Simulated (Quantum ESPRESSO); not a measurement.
# Monolayer TlF: surface electronic structure, part 3 of 11

Wanted: the bands by layer, the work function or ionisation potential, and valence spectra of monolayer TlF.

Quantum ESPRESSO 7.5; DFT, PBE, plane waves, ultrasoft GBRV pseudopotentials, scalar-relativistic (the session's first sound run).

So far, gap on the k-mesh (eV): step 2 (the crystal that the slab is cut from) 1.94; step 3 (relaxing the atoms) 2.71.

## Step 4: Self-consistent run

The self-consistent run comes first.

Contents of scf.in:

```
&control
  calculation = 'scf'
  prefix = 'pes'
  outdir = './tmp'
  pseudo_dir = './pp'
  tprnfor = .true.
/
&system
  ibrav = 0
  nat = 2
  ntyp = 2
  ecutwfc = 40.0
  ecutrho = 200.0
  occupations = 'smearing'
  nbnd = 18
  smearing = 'fd'
  degauss = 0.00147
/
&electrons
  conv_thr = 2e-09
  mixing_beta = 0.3
  electron_maxstep = 120
  mixing_mode = 'local-TF'
/
ATOMIC_SPECIES
Tl 204.3800 tl_pbe_v1.2.uspp.F.UPF
F 18.9984 f_pbe_v1.4.uspp.F.UPF
CELL_PARAMETERS angstrom
 3.775825430 -0.000000000 0.000000000
 -0.222641550 3.769255500 0.000000000
 0.000000000 0.000000000 14.999998930
ATOMIC_POSITIONS crystal
Tl 0.500000000 0.500000000 0.500000050
F 0.000000000 0.000000000 0.500000050
K_POINTS automatic
8 8 1 0 0 0
```

On the command line:

```sh
$ OMP_NUM_THREADS=1 mpirun -n 8 pw.x -nk 8 -in scf.in > scf.out
```

Output:

```text
[banner, memory and clock lines left out]
Program PWSCF v.7.5 starts

          URL

     Message from routine setup:
     using ibrav=0 with symmetry is DISCOURAGED, use correct ibrav instead

     G-vector sticks info

     bravais-lattice index     =            0
     lattice parameter (alat)  =       7.1353  a.u.
     unit-cell volume          =    1440.6395 (a.u.)^3
     number of atoms/cell      =            2
     number of atomic types    =            2
     number of electrons       =        20.00
     number of Kohn-Sham states=           18
     kinetic-energy cutoff     =      40.0000  Ry
     charge density cutoff     =     200.0000  Ry
     scf convergence threshold =      2.0E-09
     mixing beta               =       0.3000
     number of iterations used =            8  local-TF  mixing
     Exchange-correlation=  SLA  PW   PBX  PBC
                           (   1   4   3   4   0   0   0)

     celldm(1)=   7.135276  celldm(2)=   0.000000  celldm(3)=   0.000000
     celldm(4)=   0.000000  celldm(5)=   0.000000  celldm(6)=   0.000000

     crystal axes: (cart. coord. in units of alat)
               a(1) = (   1.000000  -0.000000   0.000000 )
               a(2) = (  -0.058965   0.998260   0.000000 )
               a(3) = (   0.000000   0.000000   3.972641 )

     reciprocal axes: (cart. coord. in units 2 pi/alat)
               b(1) = (  1.000000  0.059068 -0.000000 )
               b(2) = (  0.000000  1.001743 -0.000000 )
               b(3) = ( -0.000000 -0.000000  0.251722 )

     PseudoPot. # 1 for Tl read from file:
     ./pp/tl_pbe_v1.2.uspp.F.UPF
     Pseudo is Ultrasoft + core correction, Zval = 13.0
     Generated by new atomic code, or converted to UPF format
     Using radial grid of  899 points,  6 beta functions with:
                l(1) =   0
                l(2) =   0
                l(3) =   1
                l(4) =   1
                l(5) =   2
                l(6) =   2
     Q(r) pseudized with  6 coefficients,  rinner =    1.100   1.100   1.100
                                                       1.100   1.100

     PseudoPot. # 2 for F  read from file:
     ./pp/f_pbe_v1.4.uspp.F.UPF
     Pseudo is Ultrasoft, Zval =  7.0
     Generated by new atomic code, or converted to UPF format
     Using radial grid of  799 points,  4 beta functions with:
                l(1) =   0
                l(2) =   0
                l(3) =   1
                l(4) =   1
     Q(r) pseudized with  8 coefficients,  rinner =    0.950   0.950   0.950

     atomic species   valence    mass     pseudopotential
     Tl               13.00   204.38000     Tl( 1.00)
     F                 7.00    18.99840     F ( 1.00)

      4 Sym. Ops., with inversion, found

   Cartesian axes

     site n.     atom                  positions (alat units)
         1        Tl     tau(   1) = (   0.4705175   0.4991300   1.9863207  )
         2        F      tau(   2) = (   0.0000000   0.0000000   1.9863207  )

     number of k points=    34  Fermi-Dirac smearing, width (Ry)=  0.0015
                       cart. coord. in units 2pi/alat
        k(    1) = (   0.0000000   0.0000000   0.0000000), wk =   0.0312500
        k(    2) = (   0.0000000   0.1252179   0.0000000), wk =   0.0625000
        k(    3) = (   0.0000000   0.2504358   0.0000000), wk =   0.0625000
        k(    4) = (   0.0000000   0.3756536   0.0000000), wk =   0.0625000
        k(    5) = (   0.0000000  -0.5008715   0.0000000), wk =   0.0312500
        k(    6) = (   0.1250000   0.0073835   0.0000000), wk =   0.0625000
        k(    7) = (   0.1250000   0.1326014   0.0000000), wk =   0.0625000
        k(    8) = (   0.1250000   0.2578192   0.0000000), wk =   0.0625000
        k(    9) = (   0.1250000   0.3830371   0.0000000), wk =   0.0625000
        k(   10) = (   0.1250000  -0.4934880   0.0000000), wk =   0.0625000
        k(   11) = (   0.1250000  -0.3682702   0.0000000), wk =   0.0625000
        k(   12) = (   0.1250000  -0.2430523   0.0000000), wk =   0.0625000
        k(   13) = (   0.1250000  -0.1178344   0.0000000), wk =   0.0625000
        k(   14) = (   0.2500000   0.0147669   0.0000000), wk =   0.0625000
        k(   15) = (   0.2500000   0.1399848   0.0000000), wk =   0.0625000
        k(   16) = (   0.2500000   0.2652027   0.0000000), wk =   0.0625000
[...]
k(   27) = (   0.3750000  -0.3535032   0.0000000), wk =   0.0625000
        k(   28) = (   0.3750000  -0.2282853   0.0000000), wk =   0.0625000
        k(   29) = (   0.3750000  -0.1030675   0.0000000), wk =   0.0625000
        k(   30) = (  -0.5000000  -0.0295339   0.0000000), wk =   0.0312500
        k(   31) = (  -0.5000000   0.0956840   0.0000000), wk =   0.0625000
        k(   32) = (  -0.5000000   0.2209019   0.0000000), wk =   0.0625000
        k(   33) = (  -0.5000000   0.3461197   0.0000000), wk =   0.0625000
        k(   34) = (  -0.5000000  -0.5304054   0.0000000), wk =   0.0312500

     Dense  grid:    68735 G-vectors     FFT dimensions: (  36,  36, 128)

     Smooth grid:    49269 G-vectors     FFT dimensions: (  30,  30, 120)

     Check: negative core charge=   -0.000005

     Initial potential from superposition of free atoms

     starting charge      19.9951, renormalised to      20.0000

     negative rho (up, down):  5.328E-02 0.000E+00
     Starting wfcs are   13 randomized atomic wfcs +    5 random wfcs

     per-process dynamical memory:    50.8 Mb

     Self-consistent Calculation

     iteration #  1     ecut=    40.00 Ry     beta= 0.30
     Davidson diagonalization with overlap
     ethr =  1.00E-02,  avg # of iterations =  8.9

     negative rho (up, down):  5.237E-02 0.000E+00

     total energy              =    -193.70922242 Ry
     estimated scf accuracy    <       0.37109724 Ry

     iteration #  2     ecut=    40.00 Ry     beta= 0.30
     Davidson diagonalization with overlap
     ethr =  1.86E-03,  avg # of iterations =  1.0

     negative rho (up, down):  5.164E-02 0.000E+00

     total energy              =    -193.63835225 Ry
     estimated scf accuracy    <       0.18564256 Ry

     iteration #  3     ecut=    40.00 Ry     beta= 0.30
     Davidson diagonalization with overlap
     ethr =  9.28E-04,  avg # of iterations =  2.2

     negative rho (up, down):  5.185E-02 0.000E+00

     total energy              =    -193.65825829 Ry
     estimated scf accuracy    <       0.02954256 Ry

     iteration #  4     ecut=    40.00 Ry     beta= 0.30
     Davidson diagonalization with overlap
     ethr =  1.48E-04,  avg # of iterations =  7.2

     negative rho (up, down):  5.164E-02 0.000E+00

[...]
negative rho (up, down):  5.302E-02 0.000E+00

     total energy              =    -193.65546976 Ry
     estimated scf accuracy    <       0.00000200 Ry

     iteration # 20     ecut=    40.00 Ry     beta= 0.30
     Davidson diagonalization with overlap
     ethr =  9.99E-09,  avg # of iterations =  1.0

     negative rho (up, down):  5.300E-02 0.000E+00

     total energy              =    -193.65546975 Ry
     estimated scf accuracy    <       0.00000122 Ry

     iteration # 21     ecut=    40.00 Ry     beta= 0.30
     Davidson diagonalization with overlap
     ethr =  6.09E-09,  avg # of iterations =  1.6

     negative rho (up, down):  5.296E-02 0.000E+00

     total energy              =    -193.65546989 Ry
     estimated scf accuracy    <       0.00000024 Ry

     iteration # 22     ecut=    40.00 Ry     beta= 0.30
     Davidson diagonalization with overlap
     ethr =  1.21E-09,  avg # of iterations =  2.0

     negative rho (up, down):  5.295E-02 0.000E+00

     total energy              =    -193.65546984 Ry
     estimated scf accuracy    <       0.00000019 Ry

     iteration # 23     ecut=    40.00 Ry     beta= 0.30
     Davidson diagonalization with overlap
     ethr =  9.47E-10,  avg # of iterations =  2.0

     negative rho (up, down):  5.295E-02 0.000E+00

     total energy              =    -193.65546989 Ry
     estimated scf accuracy    <          3.9E-09 Ry

     iteration # 24     ecut=    40.00 Ry     beta= 0.30
     Davidson diagonalization with overlap
     ethr =  1.97E-11,  avg # of iterations =  4.1

     negative rho (up, down):  5.295E-02 0.000E+00

     total energy              =    -193.65546989 Ry
     estimated scf accuracy    <          2.2E-09 Ry

     iteration # 25     ecut=    40.00 Ry     beta= 0.30
     Davidson diagonalization with overlap
     ethr =  1.11E-11,  avg # of iterations =  2.0

     negative rho (up, down):  5.295E-02 0.000E+00

     End of self-consistent calculation

          k = 0.0000 0.0000 0.0000 (  6151 PWs)   bands (ev):

   -23.4883 -12.4056 -12.3844 -12.3259 -12.2889 -12.0866  -6.8105  -5.3834
    -5.1357  -5.1113  -0.0262   1.5087   2.6806   2.7354   5.5711   5.8798
     5.9429   6.4887

          k = 0.0000 0.1252 0.0000 (  6160 PWs)   bands (ev):

   -23.4802 -12.4138 -12.3589 -12.3340 -12.2943 -12.1166  -7.0487  -5.1826
    -5.0661  -4.8687   0.0606   1.6694   2.8243   2.8775   4.7776   5.6736
     6.0745   6.2302

          k = 0.0000 0.2504 0.0000 (  6146 PWs)   bands (ev):

   -23.4606 -12.4410 -12.3615 -12.2983 -12.2917 -12.1869  -7.4063  -4.9688
    -4.9562  -4.0940   0.3035   2.0983   2.7287   3.2401   3.5737   5.7909
     5.9678   6.5896

          k = 0.0000 0.3757 0.0000 (  6156 PWs)   bands (ev):

   -23.4409 -12.4712 -12.3927 -12.2981 -12.2565 -12.2231  -7.6391  -4.8452
    -4.7771  -3.2197   0.6191   1.0997   3.0375   3.8235   4.2821   5.2823
     5.6496   5.7886

          k = 0.0000-0.5009 0.0000 (  6170 PWs)   bands (ev):

   -23.4327 -12.4845 -12.4061 -12.2976 -12.2833 -12.1963  -7.7152  -4.7989
    -4.6974  -2.7333   0.3729   0.7858   4.1019   4.1157   4.2443   5.1213
     5.3172   5.4988

          k = 0.1250 0.0074 0.0000 (  6160 PWs)   bands (ev):

   -23.4802 -12.4138 -12.3589 -12.3340 -12.2943 -12.1166  -7.0487  -5.1826
    -5.0661  -4.8687   0.0606   1.6694   2.8243   2.8775   4.7776   5.6736
     6.0745   6.2302

          k = 0.1250 0.1326 0.0000 (  6158 PWs)   bands (ev):

   -23.4704 -12.4107 -12.3441 -12.3371 -12.3051 -12.1573  -7.2304  -5.2059
    -5.0164  -4.4014   0.1547   1.8480   2.9849   3.0325   4.6237   4.9562
     5.7911   6.3972

          k = 0.1250 0.2578 0.0000 (  6161 PWs)   bands (ev):

   -23.4526 -12.4294 -12.3601 -12.3127 -12.2833 -12.2095  -7.4274  -5.1780
    -4.9173  -3.6782   0.4186   2.2592   2.8179   3.4221   3.7115   4.8378
     5.9293   6.8734

          k = 0.1250 0.3830 0.0000 (  6159 PWs)   bands (ev):

[...]
5.3915   5.7503

          k = 0.1250-0.4935 0.0000 (  6145 PWs)   bands (ev):

[...]
5.2799   5.5525

          k = 0.1250-0.3683 0.0000 (  6137 PWs)   bands (ev):

[...]
5.4554   5.9662

          k = 0.1250-0.2431 0.0000 (  6137 PWs)   bands (ev):

[...]
5.9412   6.7693

          k = 0.1250-0.1178 0.0000 (  6135 PWs)   bands (ev):

[...]
5.7806   6.3145

          k = 0.2500 0.0148 0.0000 (  6146 PWs)   bands (ev):

[...]
5.9678   6.5896

          k = 0.2500 0.1400 0.0000 (  6161 PWs)   bands (ev):

[...]
5.9293   6.8733

          k = 0.2500 0.2652 0.0000 (  6176 PWs)   bands (ev):

[...]
k = 0.2500 0.3904 0.0000 (  6175 PWs)   bands (ev):

[...]
k = 0.2500-0.4861 0.0000 (  6170 PWs)   bands (ev):

[...]
k = 0.2500-0.3609 0.0000 (  6151 PWs)   bands (ev):

[...]
k = 0.2500-0.2357 0.0000 (  6154 PWs)   bands (ev):

[...]
k = 0.2500-0.1105 0.0000 (  6137 PWs)   bands (ev):

[...]
k = 0.3750 0.0222 0.0000 (  6156 PWs)   bands (ev):

[...]
k = 0.3750 0.1474 0.0000 (  6159 PWs)   bands (ev):

[...]
k = 0.3750 0.2726 0.0000 (  6175 PWs)   bands (ev):

[...]
k = 0.3750 0.3978 0.0000 (  6186 PWs)   bands (ev):

[...]
k = 0.3750-0.4787 0.0000 (  6167 PWs)   bands (ev):

[...]
k = 0.3750-0.3535 0.0000 (  6146 PWs)   bands (ev):

[...]
6.5714   6.5759

          k = 0.3750-0.2283 0.0000 (  6151 PWs)   bands (ev):

[...]
5.9057   6.5261

          k = 0.3750-0.1031 0.0000 (  6137 PWs)   bands (ev):

[...]
5.4554   5.9662

          k =-0.5000-0.0295 0.0000 (  6170 PWs)   bands (ev):

[...]
5.3172   5.4988

          k =-0.5000 0.0957 0.0000 (  6145 PWs)   bands (ev):

   -23.4332 -12.4563 -12.4033 -12.3083 -12.2539 -12.1813  -7.5856  -4.9125
    -4.7987  -2.9467   0.6978   0.9418   4.2041   4.2451   4.4148   4.8850
     5.2799   5.5525

          k =-0.5000 0.2209 0.0000 (  6170 PWs)   bands (ev):

   -23.4344 -12.4000 -12.3983 -12.3327 -12.1808 -12.1345  -7.1922  -5.3709
    -4.7982  -3.5596   1.3740   1.4495   3.6522   4.6697   4.7120   5.0495
     5.7345   5.9471

          k =-0.5000 0.3461 0.0000 (  6167 PWs)   bands (ev):

   -23.4356 -12.3990 -12.3600 -12.3511 -12.1031 -12.0720  -6.5482  -5.7712
    -4.7977  -4.4523   1.9389   2.1678   3.0336   5.3286   5.4238   5.9018
     6.2381   6.5797

          k =-0.5000-0.5304 0.0000 (  6172 PWs)   bands (ev):

   -23.4361 -12.4028 -12.3554 -12.3473 -12.0696 -12.0422  -5.9931  -5.8820
    -5.1620  -4.7975   2.2495   2.3382   3.0060   5.6975   6.2594   6.2867
     6.5617   6.8682

     the Fermi energy is    -2.2953 ev

!    total energy              =    -193.65546989 Ry
     estimated scf accuracy    <          4.2E-10 Ry
     smearing contrib. (-TS)   =      -0.00000000 Ry
     internal energy E=F+TS    =    -193.65546989 Ry

     The total energy is F=E-TS. E is the sum of the following terms:
     one-electron contribution =    -408.96335036 Ry
     hartree contribution      =     213.53436678 Ry
     xc contribution           =     -71.41557723 Ry
     ewald contribution        =      73.18909091 Ry

     convergence has been achieved in  25 iterations

     negative rho (up, down):  5.295E-02 0.000E+00

     Forces acting on atoms (cartesian axes, Ry/au):

     atom    1 type  1   force =     0.00000000    0.00000000    0.00000000
     atom    2 type  2   force =     0.00000000    0.00000000    0.00000000

     Total force =     0.000000     Total SCF correction =     0.000000

     XML data file, charge density, pseudopotentials, collected wavefunctions

                                        0.00s GPU  (     444 calls)
```

The job ended after 47 s (8 MPI ranks of Arm Neoverse N1, shared host).

This step gave:

```yaml
free_energy: -2634.8169 eV
fermi_energy: -2.295 eV
```

## Step 5: Planar potential and vacuum level

pp.x writes the bare plus Hartree potential and average.x takes its planar mean, whose flat part in the vacuum is the vacuum level.

Contents of pp.in:

```
&inputpp
  prefix = 'pes'
  outdir = './tmp'
  filplot = 'v.dat'
  plot_num = 11
/
```

Contents of average.in:

```
1
v.dat
1.0
400
3
3.779
```

On the command line:

```sh
$ OMP_NUM_THREADS=1 pp.x -in pp.in > pp.out
$ OMP_NUM_THREADS=1 average.x < average.in > average.out
```

Output:

```text
[banner, memory and clock lines left out]
Program POST-PROC v.7.5 starts

          URL

     ./tmp/pes.save/

     IMPORTANT: XC functional enforced from input :
     Exchange-correlation= PBE
                           (   1   4   3   4   0   0   0)
     Any further DFT definition will be discarded
     Please, verify this is what you really want

     G-vector sticks info

     Check: negative core charge=   -0.000005

     negative rho (up, down):  5.295E-02 0.000E+00

     Calling punch_plot, plot_num =  11
     Writing data to file  v.dat
     Message from routine chdens:
     namelist plot not found or invalid, exiting
```

Elapsed: 2.2 s, on 1 MPI rank.

This step gave:

| Item | Value |
| --- | --- |
| ionisation potential, upper face | 4.871 eV |
| upper vacuum level less the lowest empty level (Kohn–Sham affinity) | 2.164 eV |
| ionisation potential, lower face | 4.871 eV |

From the valence-band maximum. Table of planar mean, electrostatic potential by z:

| z (Å) | planar mean, electrostatic potential (eV) |
| --- | --- |
| 0 | 4.87 |
| 1 | 4.87 |
| 2 | 4.87 |
| 3 | 4.87 |
| 4 | 4.87 |
| 5 | 4.85 |
| 6 | 4.42 |
| 7 | -4.45 |
| 8 | -4.45 |
| 9 | 4.42 |
| 10 | 4.85 |
| 11 | 4.87 |
| 12 | 4.87 |
| 13 | 4.87 |
| 14 | 4.87 |

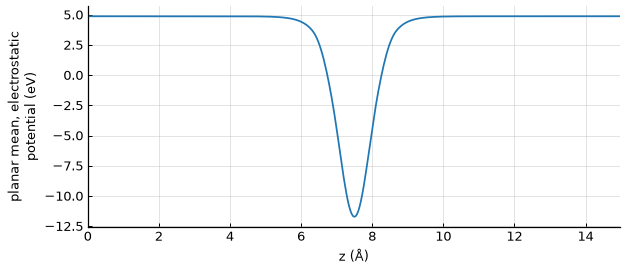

Planar mean, electrostatic potential against z.

[end of part 3 of 11]

[Logs are printed without paths, hosts, clocks, repeated set-up lines and the standing remarks that a program may print on its own settings, such as how far it seeks lower states.]

[Hosts, paths, dates, database ids (printed as entryN), source tags and the programs' standing remarks are cut or masked in the printed files.]

[Maps of the electrostatic potential energy from the unnamed code leave out the sawtooth potential of an applied field or a dipole correction, so their vacuum need not be flat; work functions include it.]
